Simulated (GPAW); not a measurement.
# Cost against accuracy in the optics of LiH, part 2 of 2

Aim: to see which settings the spectrum of LiH depends on, and what each costs. The cell comes from an older database entry, whose edges can differ from later determinations, mostly by under a per cent.

GPAW 26.7.0; DFT, PBE, plane-wave PAW (GPAW data sets), scalar-relativistic, RPA, optical limit.

So far. Step 6 (Scissors of 1.2 eV): ε∞ goes from 3.88 to 3.40 and the main peak goes from 7.19 to 8.39 eV, at about the same cost with the bands' step included (this step alone took 3 s, against 3.1 s).

The database entry behind the starting cell differs from later determinations by our own check (the deuteride, about 0.2 % short), so it need not match the best structure at ambient conditions.

## (7) Scissors of 1.6 eV (continued)

The Im ε has structure finer than the step of the table below, so its rows give means over 1 eV, whole bins alone (the curve runs from 0 to 14.0 eV). Peaks (eV: height): base run 4.3: 3.79, 5.2: 4.28, 7.2: 5.62, 8.1: 4.46; scissors of 1.6 eV 5.9: 3.81, 6.8: 4.30, 8.8: 5.66, 9.7: 4.51.

The runs together. Table of Im ε by photon energy; means over each step:

| photon energy (eV) | base run | scissors of 1.6 eV |
| --- | --- | --- |
| 1 | 0.0366 | 0.0139 |
| 2 | 0.122 | 0.0331 |
| 3 | 1.25 | 0.0719 |
| 4 | 3.31 | 0.270 |
| 5 | 3.27 | 2.40 |
| 6 | 3.74 | 3.02 |
| 7 | 4.75 | 3.46 |
| 8 | 3.71 | 4.39 |
| 9 | 2.13 | 4.53 |
| 10 | 1.38 | 3.21 |
| 11 | 1.06 | 1.92 |
| 12 | 0.977 | 1.06 |
| 13 | 0.803 | 1.10 |

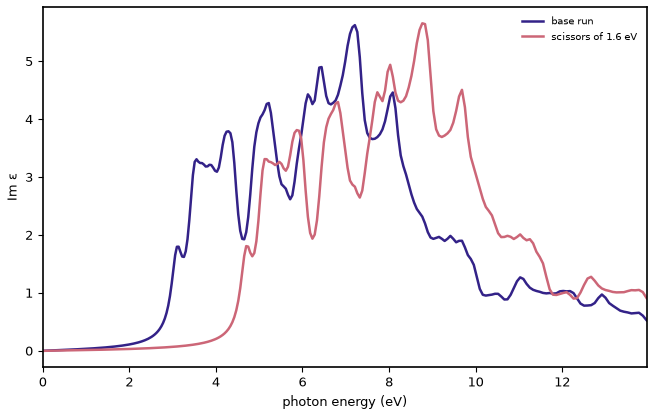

Im ε, plotted against photon energy.

ε∞ goes from 3.88 to 3.28 and the main peak goes from 7.19 to 8.79 eV, at about the same cost with the bands' step included (this step alone took 2.8 s, against 3.1 s).

## (8) Scissors of 2 eV

df.py reads:

```python
from gpaw.response.df import DielectricFunction

df = DielectricFunction('full.gpw', frequencies={'type': 'nonlinear', 'domega0': 0.03, 'omega2': 8},
                        ecut=50,
                        eta=0.15,
                        nbands=17,
                        eshift=2.0,
                        txt='df.txt')
for direction in ['x']:
    df.get_dielectric_function(xc='RPA', direction=direction, filename=f'df_{direction}.csv')
```

The run is started by

```console
OMP_NUM_THREADS=1 python df.py
```

Numbers of over 12 decimals in the logs are rounded to 6 here.

Log:

```text
Using integrator: PointIntegrator
NonLinearFrequencyDescriptor(from 0.000 to 67.765 eV, 502 points)
Nonperiodic BCs:  [False False False]
Using integrator: PointIntegrator
NonLinearFrequencyDescriptor(from 0.000 to 67.765 eV, 502 points)
Nonperiodic BCs:  [False False False]

Calculating chi0 body with:
    Ground state adapter containing:
    Number of spins: 1
    Number of kpoints: 3375
    Number of irreducible kpoints: 120
    Number of completely occupied states: 1
    Number of partially occupied states: 1

    Linear response parametrization:
    q_c: [0.0, 0.0, 0.0]
[...]
Calculating chi0 optical extensions with:
    Ground state adapter containing:
    Number of spins: 1
    Number of kpoints: 3375
    Number of irreducible kpoints: 120
    Number of completely occupied states: 1
    Number of partially occupied states: 1

    Linear response parametrization:
    Number of frequency points: 502
    Planewave cutoff: 50.0
    Number of bands: 17
    Number of planewaves: 15
    Broadening (eta): 0.15
Integrating chi0 head and wings.

Symmetries of q_c:
    Direct symmetries (Uq -> q): 48
    Indirect symmetries (TUq -> q): 0
In total 48 allowed symmetries.

120 groups of equivalent kpoints. 96.444444% reduction.

Integral kind: spectral function wings
```

It took 2.8 s on 1 thread of Arm Neoverse V1, shared host; peak memory 0.15 GiB.

This step gave:

```
electronic dielectric constant ε∞, mean over x, y and z (by symmetry where fewer were run) : 3.166
main peak of Im epsilon, first axis                                                        : 9.192 eV
```

The Im ε has structure finer than the step of the table below, so its rows give means over 1 eV, whole bins alone (the curve runs from 0 to 14.0 eV). Peaks (eV: height): base run 4.3: 3.79, 5.2: 4.28, 7.2: 5.62, 8.1: 4.46; scissors of 2 eV 6.3: 3.83, 7.2: 4.33, 9.2: 5.67, 10.1: 4.47.

The runs together. Table of Im ε by photon energy; means over each step:

| photon energy (eV) | base run | scissors of 2 eV |
| --- | --- | --- |
| 1 | 0.0366 | 0.0115 |
| 2 | 0.122 | 0.0267 |
| 3 | 1.25 | 0.0538 |
| 4 | 3.31 | 0.135 |
| 5 | 3.27 | 1.27 |
| 6 | 3.74 | 3.34 |
| 7 | 4.75 | 3.30 |
| 8 | 3.71 | 3.77 |
| 9 | 2.13 | 4.80 |
| 10 | 1.38 | 3.76 |
| 11 | 1.06 | 2.16 |
| 12 | 0.977 | 1.41 |
| 13 | 0.803 | 1.08 |

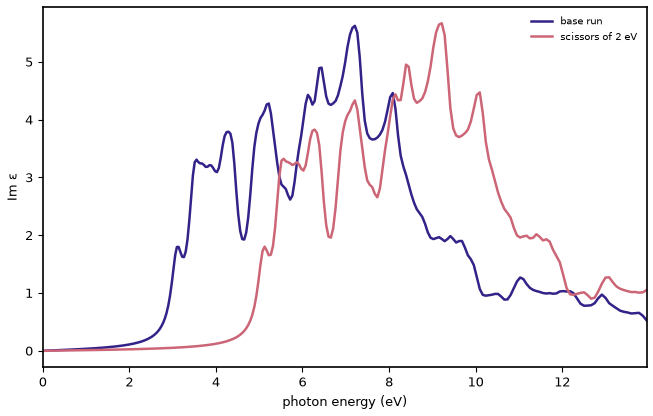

Im ε, plotted against photon energy.

ε∞ goes from 3.88 to 3.17 and the main peak goes from 7.19 to 9.19 eV, at about the same cost with the bands' step included (this step alone took 2.8 s, against 3.1 s).

## (9) Cost and result

Times include the step that made the bands; memory is that of the last step alone.

Times are for 1 thread of Arm Neoverse V1, shared host. The runs compared:

| no. | run | electronic dielectric constant ε∞, mean over x, y and z (by symmetry where fewer were run) | main peak of Im epsilon, first axis (eV) | time | memory (GiB) |
| --- | --- | --- | --- | --- | --- |
| 1 | dielectric function, RPA | 3.880 | 7.195 | 20 s | 0.15 |
| 2 | scissors of 0.4 eV | 3.696 | 7.596 | 20 s | 0.15 |
| 3 | scissors of 0.8 eV | 3.537 | 7.997 | 19 s | 0.15 |
| 4 | scissors of 1.2 eV | 3.398 | 8.386 | 20 s | 0.15 |
| 5 | scissors of 1.6 eV | 3.276 | 8.792 | 19 s | 0.15 |
| 6 | scissors of 2 eV | 3.166 | 9.192 | 19 s | 0.15 |

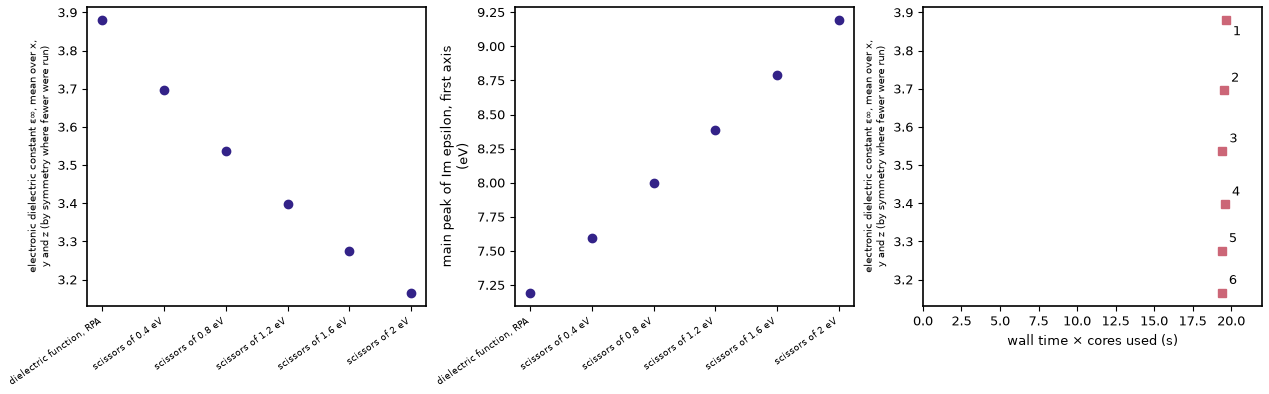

The series as plots; the last panel sets the first result against cost, with the runs numbered as in the table.

## (10) Summary of results

```json
{
 "electronic dielectric constant ε∞, mean over x, y and z (by symmetry where fewer were run) (RPA)": "3.88",
 "main peak of Im epsilon, first axis": "7.19 eV"
}
```

In words: ε∞ moves most in “scissors of 2 eV” (-18 %), “scissors of 1.6 eV” (-16 %) and “scissors of 1.2 eV” (-12 %). On the mesh the gap is 3.10 eV and the least direct gap 3.10 eV. Across the runs of step 9 the electronic dielectric constant ε∞, mean over x, y and z (by symmetry where fewer were run) runs from 3.17 (scissors of 2 eV) to 3.88 (dielectric function, RPA). Excitons and phonon-assisted transitions are missing; PBE gaps are as a rule too small, which pulls the onset down and ε∞ up. The sum runs over mesh points, so small or evenly spaced maxima can still be ripples of the mesh.

[Machine, clock and banner lines and Python warnings are left out of the logs.]

[Logs are printed without paths, hosts, clocks, repeated set-up lines and the standing remarks that a program may print on its own settings, such as how far it seeks lower states.]

[Hosts, paths, dates, database ids (printed as entryN), source tags and the programs' standing remarks are cut or masked in the printed files.]
